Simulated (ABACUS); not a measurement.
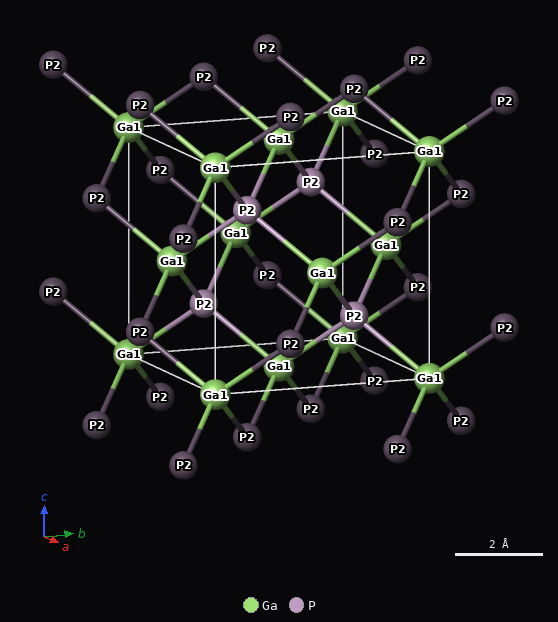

Figure 1. The input geometry (ball-and-stick view of the cell 4 times as large as that of the calculation, set on its symmetry axes, seen slightly off an axis; neighbours outside the cell are drawn fainter; atoms are numbered from 1 in the order of the input). Near neighbours in the crystal (not all of them lie inside the picture): Ga has 4 P at 2.31 Å; P has 4 Ga at 2.31 Å.

**Single-point calculation at one volume of an equation of state of GaP (part 1 of 2)**

The run: single-point calculation at one volume of an equation of state of GaP (2 atoms in the cell). Method and program: Kohn-Sham DFT of a periodic cell, MS2, SG15 ONCV 1.2 PBE, no spin polarisation (ABACUS 3.10.1).

The structure derives from an entry of the Crystallography Open Database. It belongs to a series of runs on one base structure; here: volume scaled by 0.94.

The input
```
INPUT_PARAMETERS
suffix              GaP
calculation         scf
basis_type          pw
pseudo_dir          ./
symmetry            1
dft_functional      MGGA_X_MS2+GGA_C_REGTPSS
ecutwfc             94
pseudo_rcut         10
nspin               1
nbands              13
ks_solver           dav
smearing_method     fd
smearing_sigma      0.00367493
scf_thr             1e-08
scf_nmax            100
mixing_type         broyden
mixing_beta         0.7
cal_force           1
cal_stress          1
mixing_tau          1
kpar                4
```

File STRU
```
ATOMIC_SPECIES
Ga 69.7230 Ga_ONCV_PBE-1.2.upf
P 30.9738 P_ONCV_PBE-1.2.upf

LATTICE_CONSTANT
1.8897261246

LATTICE_VECTORS
0.0000000000 2.6696170428 2.6696170428
2.6696170428 0.0000000000 2.6696170428
2.6696170428 2.6696170428 0.0000000000

ATOMIC_POSITIONS
Direct

Ga
0.0
1
0.0000000000 0.0000000000 0.0000000000 1 1 1

P
0.0
1
0.7500000000 0.7500000000 0.7500000000 1 1 1
```

File KPT
```
K_POINTS
0
Gamma
5 5 5 0 0 0
```

Machine: 4 threads of AMD EPYC (Zen 5), 16 GiB of memory available, shared host.

Command:
```bash
OMP_NUM_THREADS=1 mpirun -np 4 abacus > log
```

Log
```
ABACUS v3.10.1

               Atomic-orbital Based Ab-initio Computation at UStc

 ------------------------------------------------------------------------------------

 READING GENERAL INFORMATION
                           global_out_dir = OUT.GaP/
                           global_in_card = INPUT
                               pseudo_dir = ./
                              orbital_dir =
                                    DSIZE = 4
                                    GSIZE = 1

 READING UNITCELL INFORMATION
                                    ntype = 2
                  lattice constant (Bohr) = 1.88973
              lattice constant (Angstrom) = 1

 READING ATOM TYPE 1
                               atom label = Ga
                      L=0, number of zeta = 1
                      L=1, number of zeta = 1
                      L=2, number of zeta = 1
             number of atom for this type = 1

 READING ATOM TYPE 2
                               atom label = P
                      L=0, number of zeta = 1
                      L=1, number of zeta = 1
                      L=2, number of zeta = 1
             number of atom for this type = 1

                        TOTAL ATOM NUMBER = 2
DIRECT COORDINATES
    atom                   x                   y                   z     mag                  vx                  vy                  vz
taud_Ga1            0.0000000000        0.0000000000        0.0000000000  0.0000        0.0000000000        0.0000000000        0.0000000000
taud_P1            0.7500000000        0.7500000000        0.7500000000  0.0000        0.0000000000        0.0000000000        0.0000000000

                          Volume (Bohr^3) = 256.787
                             Volume (A^3) = 38.0519

 Lattice vectors: (Cartesian coordinate: in unit of a_0)
                   +0            +2.66962            +2.66962
             +2.66962                  +0            +2.66962
             +2.66962            +2.66962                  +0
 Reciprocal vectors: (Cartesian coordinate: in unit of 2 pi/a_0)
            -0.187293           +0.187293           +0.187293
            +0.187293           -0.187293           +0.187293
            +0.187293           +0.187293           -0.187293
 The esolver type has been set to : ksdft_pw

                PAO radial cut off (Bohr) = 10

 Read in pseudopotential file is Ga_ONCV_PBE-1.2.upf
                     pseudopotential type = NC
          exchange-correlation functional = PBE
                 nonlocal core correction = 0
                        valence electrons = 13
                                     lmax = 2
                           number of zeta = 0
                     number of projectors = 6
                           L of projector = 0
                           L of projector = 0
                           L of projector = 1
                           L of projector = 1
                           L of projector = 2
                           L of projector = 2
 XC functional updated to : MGGA_X_MS2+GGA_C_REGTPSS
          exchange-correlation functional = MGGA_X_MS2+GGA_C_REGTPSS
                PAO radial cut off (Bohr) = 10

 Read in pseudopotential file is P_ONCV_PBE-1.2.upf
                     pseudopotential type = NC
          exchange-correlation functional = PBE
                 nonlocal core correction = 0
                        valence electrons = 5
                                     lmax = 1
                           number of zeta = 0
                     number of projectors = 4
                           L of projector = 0
                           L of projector = 0
                           L of projector = 1
                           L of projector = 1
 XC functional updated to : MGGA_X_MS2+GGA_C_REGTPSS
          exchange-correlation functional = MGGA_X_MS2+GGA_C_REGTPSS
     initial pseudo atomic orbital number = 0

 SETUP THE ELECTRONS NUMBER
            electron number of element Ga = 13
      total electron number of element Ga = 13
             electron number of element P = 5
       total electron number of element P = 5
            AUTOSET number of electrons:  = 18
                           occupied bands = 9
                                   NBANDS = 13
                                   NLOCAL = 18

%%%%%%%%%%%%%%%%%%%%%%%%%%%%%%%%%%%%%%%%%%%%%%%%%%%%%%%%%%%%%%%%%%%%%%%%%%%%%%%%%%%%%%%%%%%%%%%%%%%%%%%%%%
 Warning: the number of valence electrons in pseudopotential > 3 for Ga: [Ar] 3d10 4s2 4p1
 Pseudopotentials with additional electrons can yield (more) accurate outcomes, but may be less efficient.
 If you're confident that your chosen pseudopotential is appropriate, you can safely ignore this warning.
%%%%%%%%%%%%%%%%%%%%%%%%%%%%%%%%%%%%%%%%%%%%%%%%%%%%%%%%%%%%%%%%%%%%%%%%%%%%%%%%%%%%%%%%%%%%%%%%%%%%%%%%%%

 SETUP THE PLANE WAVE BASIS
 energy cutoff for charge/potential (unit:Ry) = 376
            fft grid for charge/potential = [ 45, 45, 45 ]
                        fft grid division = [ 1, 1, 1 ]
        big fft grid for charge/potential = [ 45, 45, 45 ]
                                     nbxx = 91125
                                     nrxx = 91125

 SETUP PLANE WAVES FOR CHARGE/POTENTIAL
                    number of plane waves = 31415
                         number of sticks = 1309

 PARALLEL PW FOR CHARGE/POTENTIAL
     PROC   COLUMNS(POT)             PW
        1           1309          31415
 --------------- sum -------------------
        1           1309          31415
                            number of |g| = 325
                                  max |g| = 33.9561
                                  min |g| = 0

----------- Double Check Mixing Parameters Begin ------------
mixing_type: broyden
mixing_beta: 0.7
mixing_gg0: 1
mixing_gg0_min: 0.1
mixing_ndim: 8
----------- Double Check Mixing Parameters End ------------

 LATTICE VECTORS: (CARTESIAN COORDINATE: IN UNIT OF A0)
                   +0            +2.66962            +2.66962
             +2.66962                  +0            +2.66962
             +2.66962            +2.66962                  +0
                       right hand lattice = 1
                                   NORM_A = 3.77541
                                   NORM_B = 3.77541
                                   NORM_C = 3.77541
                           ALPHA (DEGREE) = 60
                           BETA  (DEGREE) = 60
                           GAMMA (DEGREE) = 60

 The lattice vectors have been changed (STRU_SIMPLE.cif)

(for optimal symmetric configuration:)
                             BRAVAIS TYPE = 3
                     BRAVAIS LATTICE NAME = 03. Cubic F (face-centered)
                                    ibrav = 3
                                    IBRAV = 3
                                  BRAVAIS = FACE CENTERED CUBIC
                       LATTICE CONSTANT A = 5.33923
Original cell was already a primitive cell.
                        ROTATION MATRICES = 48
              PURE POINT GROUP OPERATIONS = 24
                   SPACE GROUP OPERATIONS = 24
                                       C2 = 3
                                       C3 = 8
                                       C4 = 0
                                       C6 = 0
                                       S1 = 6
                                       S3 = 0
                                       S4 = 6
                                       S6 = 0
                              POINT GROUP = T_d
                                       C2 = 3
                                       C3 = 8
                                       C4 = 0
                                       C6 = 0
                                       S1 = 6
                                       S3 = 0
                                       S4 = 6
                                       S6 = 0
               POINT GROUP IN SPACE GROUP = T_d

 SETUP K-POINTS
                                    nspin = 1
                   Input type of k points = Monkhorst-Pack(Gamma)
                                   nkstot = 125
                       right hand lattice = 1
(for reciprocal lattice: )
                             BRAVAIS TYPE = 2
                     BRAVAIS LATTICE NAME = 02. Cubic I (body-centered)
                                    ibrav = 2
                       right hand lattice = 1
(for k-lattice: )
                             BRAVAIS TYPE = 2
                     BRAVAIS LATTICE NAME = 02. Cubic I (body-centered)
                                    ibrav = 2
                       right hand lattice = 1
                        ROTATION MATRICES = 48
                               nkstot_ibz = 10
K-POINTS REDUCTION ACCORDING TO SYMMETRY
     IBZ    DIRECT_X    DIRECT_Y    DIRECT_Z  WEIGHT  ibz2bz
       1  0.00000000  0.00000000  0.00000000  0.0080       0
       2  0.20000000  0.20000000  0.20000000  0.0640       1
       3  0.40000000  0.40000000  0.40000000  0.0640       2
       4  0.20000000  0.20000000  0.00000000  0.0480       6
       5  0.40000000  0.40000000  0.20000000  0.1920       7
       6 -0.40000000  0.40000000  0.40000000  0.1920       8
       7  0.40000000  0.20000000  0.20000000  0.0960       9
       8  0.40000000  0.40000000  0.00000000  0.0480      12
       9 -0.20000000  0.40000000  0.40000000  0.0960      13
      10 -0.40000000  0.40000000  0.20000000  0.1920      38

                               nkstot now = 10
[... K-POINTS DIRECT COORDINATES: 10 rows ...]

           k-point number in this process = 3
       minimum distributed K point number = 2
[... stars of the k points ...]

[... K-POINTS CARTESIAN COORDINATES: 3 rows ...]

[... K-POINTS DIRECT COORDINATES: 3 rows ...]

 SETUP PLANE WAVES FOR WAVE FUNCTIONS
     energy cutoff for wavefunc (unit:Ry) = 94
              fft grid for wave functions = [ 45, 45, 45 ]
                    number of plane waves = 4573
                         number of sticks = 361

 PARALLEL PW FOR WAVE FUNCTIONS
     PROC   COLUMNS(POT)             PW
        1            361           4573
 --------------- sum -------------------
        1            361           4573

 SETUP NONLOCAL PSEUDOPOTENTIALS IN PLANE WAVE BASIS
 Ga non-local projectors:
 projector 1 L=0
 projector 2 L=0
 projector 3 L=1
 projector 4 L=1
 projector 5 L=2
 projector 6 L=2
 P non-local projectors:
 projector 1 L=0
 projector 2 L=0
 projector 3 L=1
 projector 4 L=1
      TOTAL NUMBER OF NONLOCAL PROJECTORS = 26

 Init Non-Local PseudoPotential table :
 Init Non-Local-Pseudopotential done.

                                     npwx = 3921

 -------------------------------------------
 SELF-CONSISTENT
 -------------------------------------------
                                 init_chg = atomic

 PW ALGORITHM --------------- ION=   1  ELEC=   1--------------------------------
 Notice: Threshold on eigenvalues was too large.
 hsover_error=0.18 > DRHO=0.108813
 Origin diag ethr = 0.01
 New diag ethr = 0.000604519

 Density error is 0.107701650783
                          Error Threshold = 0.000604519180308
----------------------------------------------------------
     Energy           Rydberg                 eV
```
